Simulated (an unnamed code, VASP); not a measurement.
## La3In in two plane-wave programs

Aim: how closely do two programs agree when they are given the same cell, functional and k mesh?

Program: the unnamed code. Level of theory: plane waves, with VASP 6.6.1 beside it; relaxation of cell and atoms at PBE. Results are calculated unless marked as measured.

**1. Starting point**

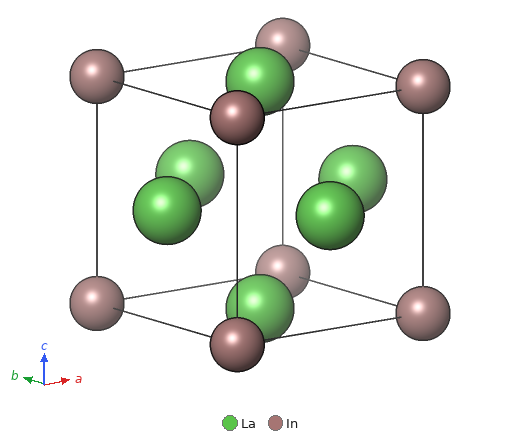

The starting structure, seen from a free direction (lanthanum green, indium brown). Some periodic images of atoms are drawn too.

**2. The unnamed code: relaxation of cell and atoms, PBE**

The unnamed code runs on its default PAW (the set named soft_2) files.

The relaxed volume is the usual yardstick between codes: its relative difference is about their pressure difference at one cell divided by the bulk modulus.

input.yaml reads:

```yaml
crystal:
  lattice:
    - [5.0854, 0.0, 0.0]
    - [0.0, 5.0854, 0.0]
    - [0.0, 0.0, 5.0854]
  atoms:
    - { symbol: La, position: [0.0, 0.5, 0.5] }
    - { symbol: La, position: [0.5, 0.0, 0.5] }
    - { symbol: La, position: [0.5, 0.5, 0.0] }
    - { symbol: In, position: [0.0, 0.0, 0.0] }
hamiltonian:
  xc: pbe
  pseudopotentials: { kind: paw }
kpoints:
  mp_grid: { grid: [4, 4, 4] }
scf:
  occupations: { method: fermi_dirac, width: 0.05 }
relax:
  f_tol: 0.01
  max_steps: 60
  cell: { stress_tol: 0.05 }
output:
  forces: true
  stress: true
```

The run is started by

```sh
> dft run input.yaml --threads 4 --pin off --max-ram 9216MiB --backend cpu --events-out ev --progress --plain --runs-dir out
```

Numbers of over 12 decimals in the logs are rounded to 6 here.

Log:

```text
Engine: dft, aarch64-unknown-linux-gnu
Pseudopotentials: kind: paw
Pseudopotential: La, paw, valence charge 11, recommended cutoff 420 eV (normal), La.paw
Pseudopotential: In, paw, valence charge 13, recommended cutoff 420 eV (normal), In.paw
Functional definition: PBE
  parameter kappa = 0.804
  parameter beta = 0.066725
  exchange = pbe_x(kappa = kappa, mu = beta*pi^2/3)
  correlation = pbe_c(beta = beta)
Crystal: 4 atoms, lattice volume = 131.515 Å³
Basis set: ecut = 420 eV, 2553 PW (Γ), exchange–correlation on 72×72×72 points (8 copies of the dense FFT grid, shifted against one another)
Bands: 28, of which v1, the nominal top of the filled ones, is band 23 counted from 1 (22 counted from 0)
Symmetry: 48 space group operations
Space group: Pm-3m (ITA 221), of the structure as read, at distance tolerance 5.1e-5 Å
k-points: 10 of 64
Non-local potential: La, projectors of the file, l = 0: 3, l = 1: 2, l = 2: 2, l = 3: 3
Non-local potential: In, projectors of the file, l = 0: 2, l = 1: 2, l = 2: 2, l = 3: 2
PAW form: soft (Blöchl's): semilocal exchange-correlation on the pseudo side does not see the compensation charge
PAW one-centre angular grid: La, 590 points (default); XC on 64 Gauss nodes
PAW one-centre angular grid: In, 590 points (default); XC on 64 Gauss nodes
Initial density: superposition of atomic densities (neutral atoms: chi_scale 0, normalization atom), corrected by the library's trained network
Initial wavefunctions: pseudopotential atomic-orbital guess
Functional: x = pbe(κ = 0.804, μ = 0.219515), c = pbe(β = 0.066725)
SCF iter   1: F=—  HF=-24349.326329 eV  |F-HF|=—  |Δ(HF+E_count)|=         —  Δρ=3.42e-3  dr2=2.91e-2  ethr=1.77e-3  ⟨swp⟩=5.8  Hψ=1311  notcnv=0
preconditioner: auto → Kerker (q_TF=auto, 2.290 Å⁻¹)  [metal: Δε(μ)=0.008 eV  Ē_g=12.073 eV  σ=0.050 eV  W_gap=0.04  n_scr=26 (ndim 8)  ℏωp=20.5 eV  f_vac=0.000  D(μ)=9.17/eV (n_scr^D=92)]
SCF iter   2: F=—  HF=-24349.321634 eV  |F-HF|=—  |Δ(HF+E_count)|=   4.69e-3  Δρ=2.16e-3  dr2=1.23e-2  ethr=6.33e-5  ⟨swp⟩=2.4  Hψ=488  notcnv=0
SCF iter   3: F=—  HF=-24349.319448 eV  |F-HF|=—  |Δ(HF+E_count)|=   2.19e-3  Δρ=4.62e-4  dr2=3.48e-4  ethr=2.68e-5  ⟨swp⟩=2.1  Hψ=387  notcnv=0
SCF iter   4: F=—  HF=-24349.319398 eV  |F-HF|=—  |Δ(HF+E_count)|=   4.98e-5  Δρ=1.61e-4  dr2=4.20e-5  ethr=7.56e-7  ⟨swp⟩=2.1  Hψ=460  notcnv=0
SCF iter   5: F=—  HF=-24349.319485 eV  |F-HF|=—  |Δ(HF+E_count)|=   8.76e-5  Δρ=3.17e-5  dr2=1.79e-6  ethr=9.14e-8  ⟨swp⟩=2.1  Hψ=468  notcnv=0
SCF iter   6: F=-24349.319485 eV  HF=-24349.319485 eV  |F-HF|=1.18e-8  |Δ(HF+E_count)|=   9.15e-8  Δρ=8.01e-6  dr2=6.87e-8  ethr=2.17e-10  ⟨swp⟩=3.9  Hψ=1300  notcnv=0
SCF 1 converged in 6 iterations: F = -24349.319485 eV  dr2 = 6.87e-8
  greatest PAW one-centre occupation: 0.979 electrons in one spin orbital (limit 2), on the In atom at site 3 (counted from 0), in its partial waves of l = 2
relax step   1: F+E_penalty+E_count = -24349.31948544 eV  Δ(F+E_penalty+E_count) = +0.000e0 eV  max|allowed force component| = 3.747e-29 eV/Å  Δτ_max = 0.0000 Å  P = -0.198 GPa  Ω = 131.515 Å³  (6 SCF iters, dr2 threshold 1.00e-7 eV, accepted)
[...]
relax step   2: F+E_penalty+E_count = -24349.31994770 eV  Δ(F+E_penalty+E_count) = -4.623e-4 eV  max|allowed force component| = 1.019e-29 eV/Å  Δτ_max = 0.0000 Å  P = +0.012 GPa  Ω = 130.804 Å³  energy of the carried Pulay correction = +4.860e-5 eV  (5 SCF iters, dr2 threshold 9.78e-8 eV, accepted)
[...]
relax step   3: F+E_penalty+E_count = -24349.31988870 eV  Δ(F+E_penalty+E_count) = +5.900e-5 eV  max|allowed force component| = 1.275e-29 eV/Å  Δτ_max = 0.0000 Å  P = +0.013 GPa  Ω = 130.804 Å³  stress off target by 1.27e-2 GPa  SCF on the basis re-selected at this cell (its energy is not comparable with the rows above)  (5 SCF iters)
basis re-selected at this cell: Δ(F+E_penalty+E_count) = +5.900e-5 eV, ΔP = +0.000 GPa vs the last step (what re-selecting the basis moved, of the pressure what is left beyond the Pulay correction that the steps carried, after the strain that the cell walked since its last selection, with what the two solves' SCF thresholds leave and, on support functions, any second-order correction that the steps lacked; it is no m [...]
SCF converged after 5 iterations
Free energy (F): -24349.319889 eV
Harris-Foulkes:  -24349.319889 eV  (|F-HF|=3.64e-12)
Internal energy: -24349.251147 eV  (E = F + TS)
E sigma→0 (E₀):  -24349.285518 eV
Entropy (-TS):   -0.068742 eV (-17.185 meV/atom)
Fermi energy:    11.381052 eV
--- Per-component energies (eV) ---
  E_band       = -124.142977
  E_kinetic    = 823.414425
  E_local      = -2110.161746  (includes V_loc(G=0)·N_el)
  E_nonlocal   = 649.763961
  E_hartree    = 773.474731
  E_xc         = -634.702540
  E_vxc        = -543.940035  (∫ρ·V_xc dr)
  E_paw        = -20401.410152  (= ΣΔE_a)
  E_vpaw       = -490.169050  (= ΣTr[D̂ρ^β])
  E_aug_tail   = 0.000024  (compensation charges beyond the density's cutoff)
  E_ewald      = -3449.629850
  E_smearing   = -0.068742  (= −TS)
  E_closure    = 0.000000  (closes the sum)
  Σ components = -24349.319889   (vs F -24349.319889, Δ=0.00e0)
--- Forces (eV/Å), atoms counted from 1 ---
  atom   1  La     0.00000000     0.00000000    -0.00000000
  atom   2  La     0.00000000     0.00000000     0.00000000
  atom   3  La     0.00000000     0.00000000     0.00000000
  atom   4  In    -0.00000000     0.00000000    -0.00000000
  max |Σ_I F_I| component: 3.21e-29 eV/Å
--- Stress (GPa, compression-positive) ---
        0.012739       0.000000      -0.000000
        0.000000       0.012739       0.000000
       -0.000000       0.000000       0.012739
  P = ⅓ Tr σ = 0.0127 GPa (0.127 kbar)
--- Relaxed structure (2 steps of the walk, 2 accepted, 1 SCFs on fresh bases) ---
  F+E_penalty+E_count = -24349.31988870 eV   max|allowed force component| = 1.275e-29 eV/Å   (the final SCF, on the basis selected at the relaxed cell)
  cell:  # Å, volume = 130.8044 Å³
    - [5.076224, 0, 0]
    - [0, 5.076224, 0]
    - [0, 0, 5.076224]
  atoms:
    - { symbol: La, position: [0, 0.500000, 0.500000] }
    - { symbol: La, position: [0.500000, 0, 0.500000] }
    - { symbol: La, position: [0.500000, 0.500000, 0] }
    - { symbol: In, position: [0, 0, 0] }
```

It took 1.8 s on 4 threads of Arm Neoverse V2, shared host; peak memory 0.48 GiB.

**3. VASP: relaxation of cell and atoms, PBE**

The same cell, functional, mesh and smearing now go to VASP, with its own data sets and cutoff.

Lines of VASP's logs that name or quote its potential files are left out.

INCAR reads:

```
SYSTEM = La3In
PREC = Accurate
ENCUT = 520
EDIFF = 1E-06
NELM = 100
ISMEAR = -1
SIGMA = 0.05
LREAL = .FALSE.
ALGO = Normal
GGA = PE
NBANDS = 29
LORBIT = 11
LWAVE = .FALSE.
LCHARG = .FALSE.
KPAR = 2
IBRION = 2
NSW = 60
ISIF = 3
EDIFFG = -0.01
```

POSCAR reads:

```
La3In
1.0
    5.0854000000      0.0000000000      0.0000000000
    0.0000000000      5.0854000000      0.0000000000
    0.0000000000      0.0000000000      5.0854000000
La In
3 1
Direct
    0.0000000000      0.5000000000      0.5000000000
    0.5000000000      0.0000000000      0.5000000000
    0.5000000000      0.5000000000      0.0000000000
    0.0000000000      0.0000000000      0.0000000000
```

KPOINTS reads:

```
Automatic mesh
0
Gamma
4 4 4
0 0 0
```

PAW data sets: La and In_d (PBE family, release 64).

The run is started by

```sh
> mpirun -np 2 vasp_std
```

Log:

```text
[banner, memory and clock lines left out]
running    2 mpi-ranks, on    1 nodes
 distrk:  each k-point on    1 cores,    2 groups
 distr:  one band on    1 cores,    1 groups

 POSCAR found type information on POSCAR LaIn
 POSCAR found :  2 types and       4 ions
 LDA part: xc-table for (Slater+PW92), standard interpolation
 POSCAR, INCAR and KPOINTS ok, starting setup
 FFT: planning ... GRIDC
 FFT: planning ... GRID_SOFT
 FFT: planning ... GRID
 WAVECAR not read
 entering main loop
       N       E                     dE             d eps       ncg     rms          rms(c)
DAV:   1     0.584439995282E+03    0.58444E+03   -0.16616E+04   580   0.229E+03
DAV:   2     0.129635068858E+03   -0.45480E+03   -0.44326E+03   860   0.459E+02
DAV:   3     0.290917187327E+01   -0.12673E+03   -0.12456E+03   836   0.287E+02
DAV:   4    -0.158756020293E+02   -0.18785E+02   -0.18220E+02  1080   0.108E+02
DAV:   5    -0.182048989275E+02   -0.23293E+01   -0.22252E+01  1144   0.361E+01    0.617E+00
DAV:   6    -0.183523348373E+02   -0.14744E+00   -0.41361E+00  1016   0.151E+01    0.278E+00
DAV:   7    -0.184045645408E+02   -0.52230E-01   -0.59242E-01  1152   0.644E+00    0.122E+00
DAV:   8    -0.184117192752E+02   -0.71547E-02   -0.89406E-02  1128   0.230E+00    0.260E-01
DAV:   9    -0.184131119932E+02   -0.13927E-02   -0.14355E-02  1160   0.915E-01    0.693E-02
DAV:  10    -0.184133426399E+02   -0.23065E-03   -0.25544E-03  1136   0.380E-01    0.336E-02
DAV:  11    -0.184133989033E+02   -0.56263E-04   -0.46595E-04  1144   0.156E-01    0.897E-03
DAV:  12    -0.184134056737E+02   -0.67703E-05   -0.94839E-05   920   0.640E-02    0.576E-03
DAV:  13    -0.184134082493E+02   -0.25756E-05   -0.20172E-05   800   0.305E-02    0.225E-03
DAV:  14    -0.184134091064E+02   -0.85713E-06   -0.45909E-06   768   0.154E-02
   1 F= -.18413409E+02 E0= -.18379239E+02  d E =-.184134E+02
 curvature:   0.00 expect dE= 0.000E+00 dE for cont linesearch  0.000E+00
 trial: gam= 0.00000 g(F)=  0.000E+00 g(S)=  0.978E-03 ort = 0.000E+00 (trialstep = 0.100E+01)
 search vector abs. value=  0.978E-03
 bond charge predicted
       N       E                     dE             d eps       ncg     rms          rms(c)
DAV:   1    -0.184254041950E+02   -0.11996E-01   -0.35924E-01   689   0.584E+00    0.580E-01
DAV:   2    -0.184162122354E+02    0.91920E-02   -0.34039E-02   886   0.256E+00    0.263E-01
DAV:   3    -0.184138394623E+02    0.23728E-02   -0.16560E-02   824   0.117E+00    0.105E-01
DAV:   4    -0.184138197158E+02    0.19747E-04   -0.12524E-03   990   0.349E-01    0.534E-02
DAV:   5    -0.184138144975E+02    0.52183E-05   -0.18222E-04  1136   0.109E-01    0.258E-02
DAV:   6    -0.184138243915E+02   -0.98940E-05   -0.23852E-05  1000   0.421E-02    0.825E-03
DAV:   7    -0.184138297169E+02   -0.53253E-05   -0.50885E-06   712   0.168E-02    0.272E-03
DAV:   8    -0.184138295463E+02    0.17059E-06   -0.72549E-07   440   0.166E-02
   2 F= -.18413830E+02 E0= -.18379947E+02  d E =-.420440E-03
 trial-energy change:   -0.000420  1 .order   -0.000413   -0.000978    0.000152
 step:   0.8699(harm=  0.8652)  dis= 0.00000  next Energy=   -18.413839 (dE=-0.430E-03)
 reached required accuracy - stopping structural energy minimisation
```

Parts of OUTCAR (step 3):

```text
ion  position               nearest neighbor table
   1  0.000  0.500  0.500-   2 3.60   3 3.60   4 3.60   3 3.60   4 3.60   2 3.60   4 3.60   4 3.60
                             2 3.60   3 3.60   3 3.60   2 3.60
   2  0.500  0.000  0.500-   1 3.60   3 3.60   4 3.60   3 3.60   4 3.60   1 3.60   3 3.60   3 3.60
                             1 3.60   4 3.60   4 3.60   1 3.60
   3  0.500  0.500  0.000-   1 3.60   2 3.60   4 3.60   1 3.60   2 3.60   2 3.60   4 3.60   2 3.60
                             1 3.60   4 3.60   1 3.60   4 3.60
   4  0.000  0.000  0.000-   1 3.60   2 3.60   3 3.60   1 3.60   2 3.60   1 3.60   3 3.60   1 3.60
                             2 3.60   3 3.60   2 3.60   3 3.60

  LATTYP: Found a simple cubic cell.
 ALAT       =     5.0854000000

 Subroutine GETGRP returns: Found 48 space group operations
 (whereof 48 operations were pure point group operations)

The static configuration has the point symmetry O_h .

 Found     10 irreducible k-points:

   k-points           NKPTS =     10   k-points in BZ     NKDIM =     10   number of bands    NBANDS=     29

   dimension x,y,z NGX =    40 NGY =   40 NGZ =   40
   dimension x,y,z NGXF=    80 NGYF=   80 NGZF=   80

   ENCUT  =  520.0 eV  38.22 Ry    6.18 a.u.   9.46  9.46  9.46*2*pi/ulx,y,z

   NELECT =      46.0000    total number of electrons

 k-points in reciprocal lattice and weights: Automatic mesh
   0.00000000  0.00000000  0.00000000       0.016
   0.25000000  0.00000000  0.00000000       0.094
   0.50000000  0.00000000  0.00000000       0.047
   0.25000000  0.25000000  0.00000000       0.188
   0.50000000  0.25000000  0.00000000       0.188
   0.50000000  0.50000000  0.00000000       0.047
   0.25000000  0.25000000  0.25000000       0.125
   0.50000000  0.25000000  0.25000000       0.188
   0.50000000  0.50000000  0.25000000       0.094
   0.50000000  0.50000000  0.50000000       0.016

 average (electrostatic) potential at core
       1 -96.0418       2 -96.0418       3 -96.0418       4 -92.4124

 E-fermi :   8.1491

 k-point     1 :       0.0000    0.0000    0.0000
  band No.  band energies     occupation
    ...
     20       7.2985      2.00000
     21       7.2985      2.00000
     22       7.3096      2.00000
     23       7.3096      2.00000
     24       7.3096      2.00000
     25       8.9893      0.00000
     26       8.9893      0.00000
     27       8.9893      0.00000
     28       9.6393      0.00000
     29      10.0097      0.00000

 k-point     2 :       0.2500    0.0000    0.0000
  band No.  band energies     occupation
    ...
     20       6.6695      2.00000
     21       7.4415      2.00000
     22       7.4437      2.00000
     23       7.4437      2.00000
     24       7.8648      1.99324
     25       8.9081      0.00000
     26       8.9244      0.00000
     27       8.9244      0.00000
     28       9.4549      0.00000
     29       9.7906      0.00000

 k-point     3 :       0.5000    0.0000    0.0000
  band No.  band energies     occupation
    ...
     19       5.6893      2.00000
     20       6.9011      2.00000
     21       7.4452      2.00000
     22       7.4452      2.00000
     23       7.6076      1.99996
     24       8.7782      0.00001
     25       9.2170      0.00000
     26       9.2881      0.00000
     27       9.3635      0.00000
     28       9.3635      0.00000
    ...

  Total        0.0256007      0.0256007      0.0256007      0.0000000      0.0000000     -0.0000000
  in kB        0.3137425      0.3137425      0.3137425      0.0000000      0.0000000     -0.0000000
  external PRESSURE =       0.3137425 kB  Pullay stress =       0.0000000 kB

  energy-cutoff  :      520.00
  volume of cell :      130.73
      direct lattice vectors                 reciprocal lattice vectors
     5.075318354  0.000000000  0.000000000     0.197031975 -0.000000000  0.000000000
     0.000000000  5.075318354  0.000000000     0.000000000  0.197031975 -0.000000000
    -0.000000000  0.000000000  5.075318354    -0.000000000 -0.000000000  0.197031975

 POSITION                                       TOTAL-FORCE (eV/Angst)
 -----------------------------------------------------------------------------------
      0.00000      2.53766      2.53766        -0.000000      0.000000      0.000000
      2.53766      0.00000      2.53766        -0.000000      0.000000      0.000000
      2.53766      2.53766      0.00000         0.000000     -0.000000      0.000000
      0.00000      0.00000      0.00000        -0.000000     -0.000000      0.000000
 -----------------------------------------------------------------------------------
    total drift:                                0.000000     -0.000000     -0.000000

  FREE ENERGIE OF THE ION-ELECTRON SYSTEM (eV)
  ---------------------------------------------------
  free  energy   TOTEN  =       -18.4138295463 eV

  energy  without entropy=      -18.3460649474  energy(sigma->0) =      -18.37994725

 reached required accuracy - stopping structural energy minimisation

 total charge
# of ion       s       p       d       f       tot
--------------------------------------------------
    1        2.050   5.567   0.913   0.094   8.623
    2        2.050   5.567   0.913   0.094   8.623
    3        2.050   5.567   0.913   0.094   8.623
    4        0.893   0.713   9.818   0.000  11.424
--------------------------------------------------
tot          7.042  17.414  12.556   0.281  37.293

[... 3 further parts left out ...]
```

CONTCAR:

```
La3In
   1.00000000000000
     5.0753183540191094    0.0000000000000000    0.0000000000000000
     0.0000000000000000    5.0753183540191094    0.0000000000000000
    -0.0000000000000000    0.0000000000000000    5.0753183540191094
  La              In
     3     1
Direct
     0.0000000000000000    0.5000000000000000    0.5000000000000000
     0.5000000000000000    0.0000000000000000    0.5000000000000000
     0.5000000000000000    0.5000000000000000    0.0000000000000000
     0.0000000000000000    0.0000000000000000    0.0000000000000000
```

**4. Side by side**

Known differences besides the PAW data sets themselves: both relaxations stop at a tolerance, which leaves soft axes loose, and VASP keeps its plane-wave basis; the cutoff is 420 eV in the unnamed code and 520 eV in VASP; VASP leaves aspherical gradient terms in its spheres out (LASPH is not set), the unnamed code keeps them; the unnamed code adds a Pulay correction to the stress that steers its cell, VASP none. Total energies have different zeros and are not compared.

Both answers:

```tsv
quantity	unnamed code	VASP	difference
volume (Å³)	130.80	130.73	+0.05 %
edge a after relaxation, in the typed setting (Å)	5.076	5.075	+0.02 %
```

The walks stopped with 0.01 GPa left in the unnamed code and 0.03 GPa in VASP; each walk ends within a tolerance, so the volume difference is uncertain by about these residues over the bulk modulus, most in soft cells.

**5. Summary of results**

| Property | Result |
| --- | --- |
| difference in volume (relaxation of cell and atoms, PBE) | 0.054 % |

In words: The difference in volume is 0.054 % (relaxation of cell and atoms, PBE), within the 1.2 % picked in this series as the mark of a large difference, as far as the stopping tolerances let one tell. How closely two codes agree says nothing of how well the functional describes the real material.

[Lines on the potential files, build, host, timing and source positions are cut from VASP's logs without a mark.]

[Logs are printed without paths, hosts, clocks, repeated set-up lines and the standing remarks that a program may print on its own settings, such as how far it seeks lower states.]

[Hosts, paths, dates, database ids (printed as entryN), source tags and the programs' standing remarks are cut or masked in the printed files.]
